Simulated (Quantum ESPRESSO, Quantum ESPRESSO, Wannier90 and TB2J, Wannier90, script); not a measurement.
# NaNiO2: a test of exchange couplings that could not be completed

Aim: exchange couplings of NaNiO2 from a Wannier model, and a test of them on the energies of other orders.

Main program and level: Quantum ESPRESSO, Wannier90 and TB2J; PBE with U = 6 eV on Ni, plane waves, collinear spins.

**1. The structure**

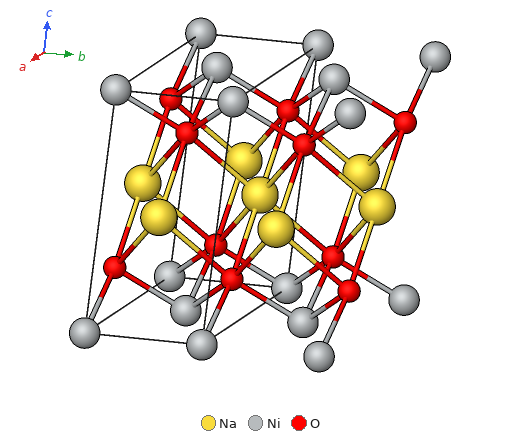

The starting structure, seen slightly off an axis (sodium yellow, nickel light grey, oxygen red). 1×2×1 cells are drawn. This picture shows the conventional cell, with its axes. Some periodic images of atoms are drawn too.

The cell is taken from the Crystallography Open Database. 

**2. The magnetic state**

Isotropic couplings come from the two spin channels of a collinear state, so this run has no spin–orbit coupling. It also sets the energy scale for the windows.

Starting order: parallel moments.

The input, scf.in:

```
&control
  calculation = 'scf', prefix = 'w', outdir = './tmp', pseudo_dir = './pseudo'
/
&system
  ibrav = 0, nat = 4, ntyp = 3
  ecutwfc = 100
  occupations = 'smearing', smearing = 'fd', degauss = 0.003675
  nbnd = 25
  nspin = 2
  starting_magnetization(2) = 0.167
/
&electrons
  conv_thr = 1e-09, mixing_beta = 0.4, mixing_mode = 'plain', electron_maxstep = 100
/
CELL_PARAMETERS angstrom
 2.66500000 -1.43000000 0.00000000
 2.66500000 1.43000000 0.00000000
 -1.95765926 0.00000000 5.23599754
ATOMIC_SPECIES
 Na 1.0 Na.upf
 Ni 1.0 Ni.upf
 O 1.0 O.upf
ATOMIC_POSITIONS crystal
 Na 0.50000000 0.50000000 0.50000000
 Ni 0.00000000 0.00000000 0.00000000
 O 0.27800000 0.27800000 0.79500000
 O 0.72200000 0.72200000 0.20500000
K_POINTS automatic
 6 6 3 0 0 0
HUBBARD ortho-atomic
 U Ni-3d 6.0
```

The run is started by

```
$ OMP_NUM_THREADS=1 mpirun -n 4 pw.x -nk 4 -in scf.in > scf.out
```

What it wrote:

```text
Program PWSCF v.7.5 starts

     Parallel version (MPI & OpenMP), running on       4 processor cores
     Number of MPI processes:                 4
     Threads/MPI process:                     1

     MPI processes distributed on     1 nodes
     19555 MiB available memory on the printing compute node when the environment starts

     Current dimensions of program PWSCF are:
     Max number of different atomic species (ntypx) = 10
     Max number of k-points (npk) =  40000
     Max angular momentum in pseudopotentials (lmaxx) =  4
     Message from routine setup:
     using ibrav=0 with symmetry is DISCOURAGED, use correct ibrav instead

     K-points division:     npool     =       4
     Subspace diagonalization in iterative solution of the eigenvalue problem:
     a serial algorithm will be used

     bravais-lattice index     =            0
     lattice parameter (alat)  =       5.7153  a.u.
     unit-cell volume          =     269.3142 (a.u.)^3
     number of atoms/cell      =            4
     number of atomic types    =            3
     number of electrons       =        39.00
     number of Kohn-Sham states=           25
     kinetic-energy cutoff     =     100.0000  Ry
     charge density cutoff     =     400.0000  Ry
     scf convergence threshold =      1.0E-09
     mixing beta               =       0.4000
     number of iterations used =            8  plain     mixing
     Exchange-correlation= PBE
                           (   1   4   3   4   0   0   0)
     Hubbard projectors: ortho-atomic
     Hubbard parameters of DFT+U (Dudarev formulation) in eV:
     U(Ni-3d) =  6.0000

     Internal variables: lda_plus_u =T, lda_plus_u_kind = 0

     Internal variables: orbital_resolved =F, hub_pot_fix =F, apply_U = F

     celldm(1)=   5.715328  celldm(2)=   0.000000  celldm(3)=   0.000000
     celldm(4)=   0.000000  celldm(5)=   0.000000  celldm(6)=   0.000000

     crystal axes: (cart. coord. in units of alat)
               a(1) = (   0.881160  -0.472818   0.000000 )
               a(2) = (   0.881160   0.472818   0.000000 )
               a(3) = (  -0.647284   0.000000   1.731239 )

     reciprocal axes: (cart. coord. in units 2 pi/alat)
               b(1) = (  0.567434 -1.057490  0.212155 )
               b(2) = (  0.567434  1.057490  0.212155 )
               b(3) = ( -0.000000  0.000000  0.577621 )

     PseudoPot. # 1 for Na read from file:
     ./pseudo/Na.upf
     Pseudo is Norm-conserving, Zval =  9.0

     PseudoPot. # 2 for Ni read from file:
     ./pseudo/Ni.upf
     Pseudo is Norm-conserving + core correction, Zval = 18.0

     PseudoPot. # 3 for O  read from file:
     ./pseudo/O.upf
     Pseudo is Norm-conserving + core correction, Zval =  6.0

     atomic species   valence    mass     pseudopotential
     Na                9.00     1.00000     Na( 1.00)
     Ni               18.00     1.00000     Ni( 1.00)
     O                 6.00     1.00000     O ( 1.00)

     Starting magnetic structure
     atomic species   magnetization
     Na              0.000
     Ni              0.167
     O               0.000

      4 Sym. Ops., with inversion, found

   Cartesian axes

     site n.     atom                  positions (alat units)
         1        Na     tau(   1) = (   0.5575183   0.0000000   0.8656197  )
         2        Ni     tau(   2) = (   0.0000000   0.0000000   0.0000000  )
         3        O      tau(   3) = (  -0.0246656  -0.0000000   1.3763353  )
         4        O      tau(   4) = (   1.1397022  -0.0000000   0.3549041  )

     number of k points=    34  Fermi-Dirac smearing, width (Ry)=  0.0037
                       cart. coord. in units 2pi/alat
        k(    1) = (   0.0000000   0.0000000   0.0000000), wk =   0.0092593
        k(    2) = (   0.0000000   0.0000000   0.1925403), wk =   0.0185185
        k(    3) = (   0.0945723   0.1762483   0.0353591), wk =   0.0370370
        k(    4) = (   0.0945723   0.1762483   0.2278994), wk =   0.0370370
        k(    5) = (   0.0945723   0.1762483  -0.1571812), wk =   0.0370370
        k(    6) = (   0.1891446   0.3524967   0.0707183), wk =   0.0370370
        k(    7) = (   0.1891446   0.3524967   0.2632585), wk =   0.0370370
        k(    8) = (   0.1891446   0.3524967  -0.1218220), wk =   0.0370370
        k(    9) = (  -0.2837168  -0.5287450  -0.1060774), wk =   0.0185185
        k(   10) = (  -0.2837168  -0.5287450   0.0864629), wk =   0.0370370
        k(   11) = (   0.1891446  -0.0000000   0.0707183), wk =   0.0185185
        k(   12) = (   0.1891446  -0.0000000   0.2632585), wk =   0.0185185
        k(   13) = (   0.1891446  -0.0000000  -0.1218220), wk =   0.0185185
        k(   14) = (   0.2837168   0.1762483   0.1060774), wk =   0.0370370
        k(   15) = (   0.2837168   0.1762483   0.2986177), wk =   0.0370370
        k(   16) = (   0.2837168   0.1762483  -0.0864629), wk =   0.0370370
        k(   17) = (  -0.1891446  -0.7049933  -0.0707183), wk =   0.0370370
        k(   18) = (  -0.1891446  -0.7049933   0.1218220), wk =   0.0370370
        k(   19) = (  -0.1891446  -0.7049933  -0.2632585), wk =   0.0370370
        k(   20) = (  -0.0945723  -0.5287450  -0.0353591), wk =   0.0370370
[...]
k = 0.3783-0.0000-0.0511 (  4577 PWs)   bands (ev):

[...]
k =-0.0946-0.8812-0.0354 (  4549 PWs)   bands (ev):

[...]
k =-0.0946-0.8812 0.1572 (  4562 PWs)   bands (ev):

[...]
k =-0.0946-0.8812-0.2279 (  4558 PWs)   bands (ev):

[...]
k =-0.0000-0.7050-0.0000 (  4556 PWs)   bands (ev):

[...]
k =-0.0000-0.7050 0.1925 (  4547 PWs)   bands (ev):

[...]
k =-0.5674 0.0000-0.2122 (  4548 PWs)   bands (ev):

[...]
k =-0.5674 0.0000-0.0196 (  4580 PWs)   bands (ev):

[...]
------ SPIN DOWN ----------

          k = 0.0000 0.0000 0.0000 (  4541 PWs)   bands (ev):

[...]
k = 0.0000 0.0000 0.1925 (  4543 PWs)   bands (ev):

[...]
k = 0.0946 0.1762 0.0354 (  4545 PWs)   bands (ev):

[...]
k = 0.0946 0.1762 0.2279 (  4528 PWs)   bands (ev):

[...]
k = 0.0946 0.1762-0.1572 (  4545 PWs)   bands (ev):

[...]
k = 0.1891 0.3525 0.0707 (  4549 PWs)   bands (ev):

[...]
k = 0.1891 0.3525 0.2633 (  4546 PWs)   bands (ev):

[...]
k = 0.1891 0.3525-0.1218 (  4537 PWs)   bands (ev):

[...]
k =-0.2837-0.5287-0.1061 (  4542 PWs)   bands (ev):

[...]
k =-0.2837-0.5287 0.0865 (  4537 PWs)   bands (ev):

[...]
k = 0.1891-0.0000 0.0707 (  4537 PWs)   bands (ev):

[...]
k = 0.1891-0.0000 0.2633 (  4531 PWs)   bands (ev):

[...]
k = 0.1891-0.0000-0.1218 (  4558 PWs)   bands (ev):

[...]
k = 0.2837 0.1762 0.1061 (  4559 PWs)   bands (ev):

[...]
k = 0.2837 0.1762 0.2986 (  4559 PWs)   bands (ev):

[...]
k = 0.2837 0.1762-0.0865 (  4561 PWs)   bands (ev):

[...]
k =-0.1891-0.7050-0.0707 (  4552 PWs)   bands (ev):

[...]
k =-0.1891-0.7050 0.1218 (  4552 PWs)   bands (ev):

[...]
k =-0.1891-0.7050-0.2633 (  4542 PWs)   bands (ev):

[...]
21.4813

          k =-0.0946-0.5287-0.0354 (  4540 PWs)   bands (ev):

[...]
20.8866

          k =-0.0946-0.5287 0.1572 (  4543 PWs)   bands (ev):

[...]
21.7195

          k =-0.0946-0.5287-0.2279 (  4542 PWs)   bands (ev):

[...]
21.5310

          k = 0.0000-0.3525 0.0000 (  4531 PWs)   bands (ev):

[...]
22.3764

          k = 0.0000-0.3525 0.1925 (  4538 PWs)   bands (ev):

[...]
22.2932

          k = 0.3783-0.0000 0.1414 (  4569 PWs)   bands (ev):

[...]
21.5264

          k = 0.3783-0.0000 0.3340 (  4573 PWs)   bands (ev):

[...]
22.1813

          k = 0.3783-0.0000-0.0511 (  4577 PWs)   bands (ev):

[...]
21.2389

          k =-0.0946-0.8812-0.0354 (  4549 PWs)   bands (ev):

[...]
21.2193

          k =-0.0946-0.8812 0.1572 (  4562 PWs)   bands (ev):

[...]
6.6918   7.0595   7.2331  11.7566  12.1584  18.0566  19.5953  19.9228
    21.5794

          k =-0.0946-0.8812-0.2279 (  4558 PWs)   bands (ev):

   -93.8396 -54.2922 -54.2757 -53.8398 -40.8495 -12.9842 -12.8396 -12.7862
    -8.2353  -7.9632   2.8843   3.9311   4.2248   5.5548   5.7768   5.8982
     6.6113   7.0571   7.1952  11.7047  12.1973  18.0672  19.5808  20.7095
    20.8447

          k =-0.0000-0.7050-0.0000 (  4556 PWs)   bands (ev):

   -93.8390 -54.3047 -54.2735 -53.8375 -40.8419 -12.9754 -12.9153 -12.7656
    -7.9838  -7.9244   3.3347   3.4558   4.0468   5.3443   5.6243   6.1826
     6.6213   6.8775   6.9288  11.7237  12.1357  19.3140  19.5456  20.7096
    21.2602

          k =-0.0000-0.7050 0.1925 (  4547 PWs)   bands (ev):

   -93.8390 -54.3047 -54.2735 -53.8375 -40.8419 -12.9752 -12.9158 -12.7654
    -7.9889  -7.9189   3.3452   3.4303   4.0859   5.3526   5.6749   6.0220
     6.6755   6.8195   7.0045  11.6946  12.1675  19.1901  19.3739  20.7570
    21.7236

          k =-0.5674 0.0000-0.2122 (  4548 PWs)   bands (ev):

   -93.8399 -54.2861 -54.2771 -53.8417 -40.8520 -13.0277 -12.7914 -12.7776
    -8.2032  -8.0490   2.3138   4.3203   4.4688   5.0166   6.1056   6.1968
     6.7325   6.7944   7.4537  12.0078  12.2609  17.2562  19.0486  19.6354
    21.2148

          k =-0.5674 0.0000-0.0196 (  4580 PWs)   bands (ev):

   -93.8399 -54.2861 -54.2771 -53.8417 -40.8519 -13.0285 -12.7905 -12.7776
    -8.1702  -8.0888   2.4335   4.2622   4.5143   5.0177   6.1044   6.2859
     6.5879   6.7966   7.2602  11.9989  12.1918  17.9792  19.2251  19.5769
    21.0247

     the Fermi energy is     8.9287 ev

!    total energy              =    -493.00531971 Ry
     estimated scf accuracy    <          8.2E-10 Ry
     smearing contrib. (-TS)   =      -0.00030283 Ry
     internal energy E=F+TS    =    -493.00501688 Ry

     The total energy is F=E-TS. E is the sum of the following terms:
     one-electron contribution =    -307.56631675 Ry
     hartree contribution      =     172.66094801 Ry
     xc contribution           =     -73.35562150 Ry
     ewald contribution        =    -284.86759719 Ry
     Hubbard energy            =       0.12357055 Ry

     total magnetization       =     1.00 Bohr mag/cell
     absolute magnetization    =     1.69 Bohr mag/cell

     convergence has been achieved in  19 iterations

     XML data file, charge density, pseudopotentials, collected wavefunctions

     Called by init_run:

     Called by electrons:

     Called by c_bands:

     Called by *egterg:

     Called by h_psi:
                                        0.00s GPU  (    1013 calls)

     General routines

     Parallel routines

     Hubbard U routines

=------------------------------------------------------------------------------=
   JOB DONE.
=------------------------------------------------------------------------------=
```

Elapsed: 59 s, on 4 MPI ranks of Arm Neoverse V1, shared host.

This step gave:

```yaml
fermi_energy: 8.929 eV
magnetization: 1 μB
absolute_magnetization: 1.69 μB
```

Spin moment in the sphere by atom:

```
atom  spin moment in the sphere (μB)
 Na1                            0.00
 Ni2                            1.25
  O3                           -0.14
  O4                           -0.14
```

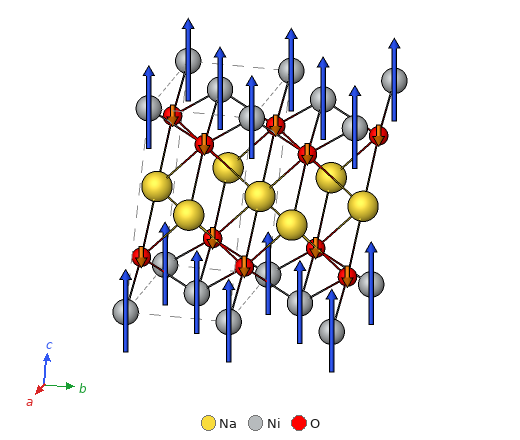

Spin moment in the sphere as arrows, the longest 1.25 μB. Up and down stand for the sign. Arrows give size and sign along the axis of quantisation, drawn up and down the page. Each arrow also spans its atom, so small moments look longer than they are. The two directions have two colours. 1×2×1 conventional cells are drawn. Some periodic images of atoms are drawn too.

The run ends ferromagnetic, in the typed pattern.

**3. States on the Wannier mesh**

This interface needs every point of a uniform mesh, without symmetry, and many empty states for the outer window.

The input, nscf.in:

```
&control
  calculation = 'nscf', prefix = 'w', outdir = './tmp', pseudo_dir = './pseudo', verbosity = 'low'
/
&system
  ibrav = 0, nat = 4, ntyp = 3
  ecutwfc = 100
  occupations = 'smearing', smearing = 'fd', degauss = 0.003675
  nbnd = 31
  nspin = 2
  starting_magnetization(2) = 0.167
  nosym = .true., noinv = .true.
/
&electrons
  conv_thr = 1e-09, mixing_beta = 0.4, mixing_mode = 'plain', electron_maxstep = 100, diago_full_acc = .true.
/
CELL_PARAMETERS angstrom
 2.66500000 -1.43000000 0.00000000
 2.66500000 1.43000000 0.00000000
 -1.95765926 0.00000000 5.23599754
ATOMIC_SPECIES
 Na 1.0 Na.upf
 Ni 1.0 Ni.upf
 O 1.0 O.upf
ATOMIC_POSITIONS crystal
 Na 0.50000000 0.50000000 0.50000000
 Ni 0.00000000 0.00000000 0.00000000
 O 0.27800000 0.27800000 0.79500000
 O 0.72200000 0.72200000 0.20500000
K_POINTS crystal
108
 0.0000000000 0.0000000000 0.0000000000 0.00925926
 0.0000000000 0.0000000000 0.3333333333 0.00925926
 0.0000000000 0.0000000000 0.6666666667 0.00925926
 ... (the rest of the uniform mesh)
HUBBARD ortho-atomic
 U Ni-3d 6.0
```

The run is started by

```
$ OMP_NUM_THREADS=1 mpirun -n 4 pw.x -nk 4 -in nscf.in > nscf.out
```

What it wrote:

```text
     [... lines left out ...]
Program PWSCF v.7.5 starts
     [... lines left out ...]
     number of atoms/cell      =            4
     [... lines left out ...]
     number of electrons       =        39.00
     number of Kohn-Sham states=           31
     kinetic-energy cutoff     =     100.0000  Ry
     charge density cutoff     =     400.0000  Ry
     [... lines left out ...]
     No symmetry found
     [... lines left out ...]
     number of k points=   108  Fermi-Dirac smearing, width (Ry)=  0.0037
     [... lines left out ...]
     the Fermi energy is     8.9287 ev
     (compare with:     8.9287 eV, computed in scf)
     [... lines left out ...]
```

The job ended after 78 s (4 MPI ranks; 5.2 min of CPU time).

**4. The interface to Wannier90, spin up**

Overlaps and projections are written for Wannier90; the same call with spin_component = 'down' serves the other channel.

The input, pw2wan.in:

```
&inputpp
  outdir = './tmp', prefix = 'w', seedname = 'w_up'
  write_mmn = .true., write_amn = .true., spin_component = 'up'
/
```

The run is started by

```
$ OMP_NUM_THREADS=1 mpirun -n 4 pw2wannier90.x -in pw2wan.in > pw2wannier90_up.out
```

What it wrote:

```text
     [... lines left out ...]
Program PW2WANNIER v.7.5 starts
     [... lines left out ...]
```

Elapsed: 25 s, on 4 MPI ranks.

**5. Wannier90, spin up**

The subspace is chosen for smoothness across the zone with the frozen states kept; with no localisation steps the functions are the projections of the trial orbitals on that subspace.

The input, w_up.win:

```
num_wann = 14
num_bands = 23
exclude_bands = 1-8
dis_win_max = 27.92
dis_froz_max = 11.93
dis_num_iter = 200
dis_conv_tol = 1e-7
dis_mix_ratio = 0.8
num_iter = 0
conv_tol = 1e-6
conv_window = 4
num_print_cycles = 50
guiding_centres = true
write_hr = true
write_xyz = true
begin projections
f=0.000000,0.000000,0.000000:s;d
f=0.278000,0.278000,0.795000:s;p
f=0.722000,0.722000,0.205000:s;p
end projections
begin unit_cell_cart
ang
 2.66500000 -1.43000000 0.00000000
 2.66500000 1.43000000 0.00000000
 -1.95765926 0.00000000 5.23599754
end unit_cell_cart
begin atoms_frac
Na 0.50000000 0.50000000 0.50000000
Ni 0.00000000 0.00000000 0.00000000
O 0.27800000 0.27800000 0.79500000
O 0.72200000 0.72200000 0.20500000
end atoms_frac
mp_grid = 6 6 3
begin kpoints
 0.0000000000 0.0000000000 0.0000000000
 0.0000000000 0.0000000000 0.3333333333
 0.0000000000 0.0000000000 0.6666666667
 ... (the rest of the uniform mesh)
end kpoints
```

The run is started by

```
$ OMP_NUM_THREADS=1 mpirun -n 4 wannier90.x w_up > wannier90_up.out
```

What it wrote:

```text
[excerpt: banners, tables of k-points and intermediate centres left out]
                                    SYSTEM
                                    ------
                              Lattice Vectors (Ang)
                    a_1     2.665000  -1.430000   0.000000
                    a_2     2.665000   1.430000   0.000000
                    a_3    -1.957659   0.000000   5.235998
                   Unit Cell Volume:      39.90825  (Ang^3)
                        Reciprocal-Space Vectors (Ang^-1)
                    b_1     1.178834  -2.196918   0.440748
[...]
 All done: wannier90 exiting
```

Hardware: 4 MPI ranks.

Numbers from this step:

* gauge-invariant spread: 7.372 Å²
* diagonal spread: 0.002598 Å²
* off-diagonal spread: 2.474 Å²
* total spread: 9.848 Å²

Interpolated by postw90 (geninterp) along a path through the zone, the model misses the run's bands near the Fermi energy by 1.3 meV r.m.s. (6.5 meV at most).

**6. Wannier90, spin down**

w_dn.win is the same file as w_up.win; the overlaps are those of the other spin channel.

The run is started by

```
$ OMP_NUM_THREADS=1 mpirun -n 4 wannier90.x w_dn > wannier90_dn.out
```

What it wrote:

```text
[excerpt: banners, tables of k-points and intermediate centres left out]
                                    SYSTEM
                                    ------
                              Lattice Vectors (Ang)
                    a_1     2.665000  -1.430000   0.000000
                    a_2     2.665000   1.430000   0.000000
                    a_3    -1.957659   0.000000   5.235998
                   Unit Cell Volume:      39.90825  (Ang^3)
                        Reciprocal-Space Vectors (Ang^-1)
                    b_1     1.178834  -2.196918   0.440748
[...]
 All done: wannier90 exiting
```

Hardware: 4 MPI ranks.

Numbers from this step:

```
gauge-invariant spread : 7.451 Å²
diagonal spread        : 0.002606 Å²
off-diagonal spread    : 2.442 Å²
total spread           : 9.895 Å²
```

Interpolated by postw90 (geninterp) along a path through the zone, the model misses the run's bands near the Fermi energy by 2.3 meV r.m.s. (5.8 meV at most).

(Part 1 of 2 ends here.)

[Logs and program files are shortened in this print: banners, set-up blocks, solver, clock and traceback lines can be left out without a mark of their own.]

[Logs are printed without paths, hosts, clocks, repeated set-up lines and the standing remarks that a program may print on its own settings, such as how far it seeks lower states.]

[Hosts, paths, dates, database ids (printed as entryN), source tags and the programs' standing remarks are cut or masked in the printed files.]

[Where a cell is said to come from a database of computed structures, the database is the Materials Project.]

[Lattice constants of own cells that a recipe calls measured were typed without a cited source.]
